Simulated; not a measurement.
# ZnSe: single-point calculation

System: ZnSe (2 atoms in the cell).
Method: DFT PBE, scalar-relativistic, plane waves, PAW, no spin polarisation.

The structure derives from a Materials Project entry. It belongs to a series of runs on one base structure; here: band edges of the strained film's bulk. Figures and captions count atoms from 1; the log counts them from 0 in places.

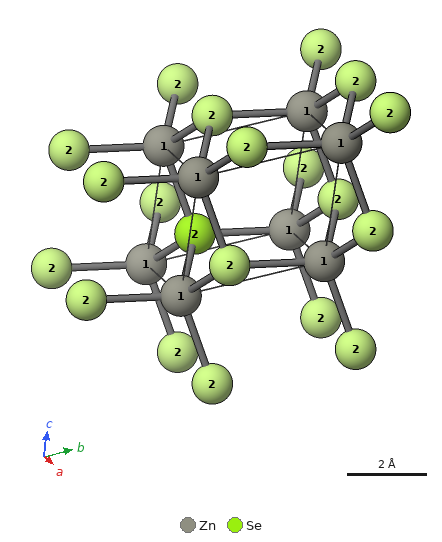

Fig. 1: The structure as given in the input (ball-and-stick view of the reduced cell, seen slightly off an axis; neighbours outside the cell are drawn fainter; atoms are numbered from 1 in the order of the input). Near neighbours in the crystal (not all of them lie inside the picture): Zn has 4 Se at 2.48 Å; Se has 4 Zn at 2.48 Å.

Key numbers:

```tsv
quantity	value
outcome	converged
space group (tolerance 0.01 Å)	F-43m (216)
electrons treated	28
free energy	−8789.5367 eV
Fermi energy	6.910 eV
gap on the k-point mesh	1.16 eV
gap on the band path	1.16 eV
pressure	0.06 GPa
largest force (length of the vector)	0.008 eV/Å
hardware	4 threads of Arm Neoverse V2, 24 GiB of memory available, shared host
wall time	6.1 s (CPU time 23 s)
peak memory	0.49 GiB
```

The program warns: the k-point mesh lowers the symmetry that the run can use.

Input file:
```yaml
crystal:
  lattice:
    - [4.0502457815, 0.0, 0.0]
    - [-2.0251228907, 3.5076157383, 0.0]
    - [0.0, 2.3384104922, 3.3119021249]
  atoms:
    - { symbol: Zn, position: [0.0, 0.0, 0.0] }
    - { symbol: Se, position: [0.25, 0.5, 0.25] }
basis:
  ecutwfc: 420
kpoints:
  mp_grid: { grid: [9, 9, 8] }
  band_path: { path: [VBM, CBM], npoints: 2 }
hamiltonian:
  xc: pbe
scf:
  occupations: { method: gaussian, width: 0.02 }
output:
  forces: true
  stress: true
  eigenvalues: true
```

Command:
```bash
dft run input.yaml --threads 4 --pin off --max-ram 8192MiB --backend cpu --events-out ev --progress --plain --runs-dir out
```

Output:
```
Warning: crystal.symmetry: narrowed to the stabiliser of the k-point mesh — unitary ops 6 → 2; excluded 4 operations that carry a point of the 9×9×8 mesh (shift [0, 0, 0]) off the mesh (the run samples exactly the mesh kpoints.mp_grid names, as under crystal.symmetry.detect: false, and its converged state has the mesh's symmetry, not the crystal's; ε∞, the Born charges and the force constants of a linear response (`dielectric:` by the response, `phonons.method: dfpt`) are averaged over those of the crystal's operations that the state keeps within a tolerance, where `mesh_tensors`, `unaveraged_element` or `gamma_mean_max_change_ev_ang2` stands beside them; a row that `dielectric.field_direction` solves alone is averaged likewise, with nothing beside; a Γ-centred mesh of equal divisions is mapped onto itself by every operation and keeps the whole group, as does a half-shifted one under kpoints.further_shifts: images)
Engine: dft, aarch64-unknown-linux-gnu
Pseudopotentials: kind: paw
Pseudopotential: Zn, paw, valence charge 12, recommended cutoff 420 eV (normal), Zn.paw
Pseudopotential: Se, paw, valence charge 16, recommended cutoff 420 eV (normal), Se.paw
Functional definition: PBE
  parameter kappa = 0.804
  parameter beta = 0.06672455060314922
  exchange = pbe_x(kappa = kappa, mu = beta*pi^2/3)
  correlation = pbe_c(beta = beta)
Crystal: 2 atoms, lattice volume = 47.051 Å³
Basis set: ecut = 420 eV, 941 PW (Γ), exchange–correlation on 60×60×60 points (8 copies of the dense FFT grid, shifted against one another)
Bands: 18, of which v1, the nominal top of the filled ones, is band 14 counted from 1 (13 counted from 0)
Symmetry: 2 space group operations
k-points: 185 of 648 (time reversal used)
Non-local potential: Zn, projectors of the file, l = 0: 2, l = 1: 2, l = 2: 3, l = 3: 1
Non-local potential: Se, projectors of the file, l = 0: 2, l = 1: 2, l = 2: 3, l = 3: 1
PAW form: soft (Blöchl's): semilocal exchange-correlation on the pseudo side does not see the compensation charge
PAW one-centre angular grid: Zn, 590 points (default); XC on 64 Gauss nodes
PAW one-centre angular grid: Se, 590 points (default); XC on 64 Gauss nodes
Initial density: superposition of atomic densities (neutral atoms: chi_scale 0, normalization atom), corrected by the library's trained network
Initial wavefunctions: pseudopotential atomic-orbital guess
Functional: x = pbe(κ = 0.804, μ = 0.2195149727645171), c = pbe(β = 0.06672455060314922)
SCF iter   1: F=—  HF=-8789.536888 eV  |F-HF|=—  |Δ(HF+E_count)|=         —  Δρ=8.08e-4  dr2=5.15e-4  ethr=1.77e-3  ⟨swp⟩=6.0  Hψ=17084  notcnv=0
preconditioner: auto → none  [insulator: Δε(μ)=1.147 eV  Ē_g=11.756 eV  σ=0.020 eV  W_gap=1.00  n_scr=14 (ndim 8)  ℏωp=23.0 eV  f_vac=0.131  D(μ)=0.00/eV (n_scr^D=0)  ε∞_Penn≈4.8]
SCF iter   2: F=—  HF=-8789.536689 eV  |F-HF|=—  |Δ(HF+E_count)|=   1.98e-4  Δρ=4.15e-4  dr2=4.26e-5  ethr=1.84e-6  ⟨swp⟩=2.1  Hψ=6555  notcnv=0
SCF iter   3: F=—  HF=-8789.536710 eV  |F-HF|=—  |Δ(HF+E_count)|=   2.05e-5  Δρ=1.85e-4  dr2=1.11e-5  ethr=1.52e-7  ⟨swp⟩=2.0  Hψ=4810  notcnv=0
SCF iter   4: F=—  HF=-8789.536713 eV  |F-HF|=—  |Δ(HF+E_count)|=   2.80e-6  Δρ=7.84e-5  dr2=1.33e-6  ethr=3.96e-8  ⟨swp⟩=2.0  Hψ=4810  notcnv=0
iter 5 did not close the SCF: its close was put off for the readings that it lacked (scf_convergence_deferred on its scf_iter line)
SCF iter   5: F=-8789.536718 eV  HF=-8789.536718 eV  |F-HF|=1.09e-7  |Δ(HF+E_count)|=   5.01e-6  Δρ=9.30e-6  dr2=2.80e-8  ethr=4.74e-9  ⟨swp⟩=2.0  Hψ=4995  notcnv=0
SCF iter   6: F=-8789.536718 eV  HF=-8789.536718 eV  |F-HF|=3.44e-9  |Δ(HF+E_count)|=   1.26e-7  Δρ=2.50e-6  dr2=1.83e-9  ethr=1.00e-10  ⟨swp⟩=2.7  Hψ=11975  notcnv=0
SCF 1 converged in 6 iterations: F = -8789.536718 eV  dr2 = 1.83e-9
  greatest PAW one-centre occupation: 1.000 electrons in one spin orbital (limit 2), on the Se atom at site 1 (counted from 0), in its partial waves of l = 2
NSCF: frozen V_eff on 68 k-points
NSCF: frozen V_eff on 68 k-points
NSCF: frozen V_eff on 68 k-points
NSCF: frozen V_eff on 24 k-points
NSCF: frozen V_eff on 5 k-points
NSCF: frozen V_eff on 5 k-points
NSCF: frozen V_eff on 5 k-points
NSCF: frozen V_eff on 5 k-points
NSCF: frozen V_eff on 5 k-points
NSCF: frozen V_eff on 5 k-points
NSCF: frozen V_eff on 3 k-points
SCF converged after 6 iterations
Free energy (F): -8789.536718 eV
Harris-Foulkes:  -8789.536718 eV  (|F-HF|=3.44e-9)
Internal energy: -8789.536718 eV  (E = F + TS)
E sigma→0 (E₀):  -8789.536718 eV
Fermi energy:    6.910018 eV
--- Per-component energies (eV) ---
  E_band       = -391.442395
  E_kinetic    = 249.357601
  E_local      = -4440.683182  (includes V_loc(G=0)·N_el)
  E_nonlocal   = 18.680989
  E_hartree    = 2054.872801
  E_xc         = -241.043063
  E_vxc        = -149.673586  (∫ρ·V_xc dr)
  E_paw        = -3739.755698  (= ΣΔE_a)
  E_vpaw       = -178.867179  (= ΣTr[D̂ρ^β])
  E_aug_tail   = -0.000936  (compensation charges beyond the density's cutoff)
  E_ewald      = -2690.965230
  E_smearing   = -0.000000  (= −TS)
  E_closure    = -0.000000  (closes the sum)
  Σ components = -8789.536718   (vs F -8789.536718, Δ=0.00e0)
--- Forces (eV/Å), atoms counted from 1 ---
  atom   1  Zn     0.00000000    -0.00017373    -0.00774224
  atom   2  Se    -0.00000000     0.00017130     0.00774106
  max |Σ_I F_I| component: 2.43e-6 eV/Å
--- Stress (GPa, compression-positive) ---
        0.111496       0.000000       0.000000
        0.000000       0.112755       0.002149
        0.000000       0.002149      -0.037692
  P = ⅓ Tr σ = 0.0622 GPa (0.622 kbar)
--- Band table (eV; the first three rows and the last of 185) ---
  k-point 0: bands = ["-40.4536", "-40.4536", "-40.4535", "-40.4497", "-40.4497", "-6.7237", "-0.0945", "-0.0944", "-0.0936", "0.2473", "0.2473", "6.3274", "6.3323", "6.3323", "7.4875", "12.1372", "12.1563", "12.1563"]
  k-point 1: bands = ["-40.4536", "-40.4536", "-40.4535", "-40.4497", "-40.4497", "-6.6297", "-0.0846", "-0.0799", "-0.0799", "0.2462", "0.2462", "5.0315", "6.1904", "6.1904", "8.4835", "12.0580", "12.3976", "12.3976"]
  k-point 2: bands = ["-40.4536", "-40.4535", "-40.4535", "-40.4497", "-40.4497", "-6.3867", "-0.0478", "-0.0478", "-0.0264", "0.2476", "0.2476", "3.3675", "5.8854", "5.8854", "8.9961", "12.7641", "12.7641", "12.7965"]
  k-point 184: bands = ["-40.4535", "-40.4535", "-40.4533", "-40.4497", "-40.4496", "-5.7461", "0.0204", "0.0906", "0.2188", "0.2250", "0.5137", "1.8115", "3.5881", "4.0097", "11.5528", "11.9339", "13.1598", "14.2611"]
```

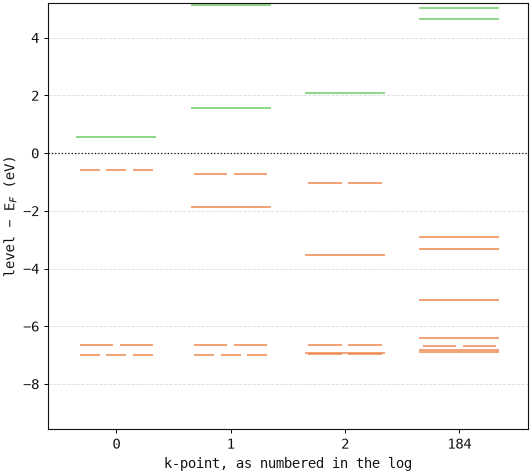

Fig. 2: Kohn–Sham levels near the Fermi level (dotted) at the few k-points that the log prints; levels within 0.02 eV of each other stand side by side. Among these points the highest filled and lowest empty levels are 1.16 eV apart, which is the gap on the mesh.
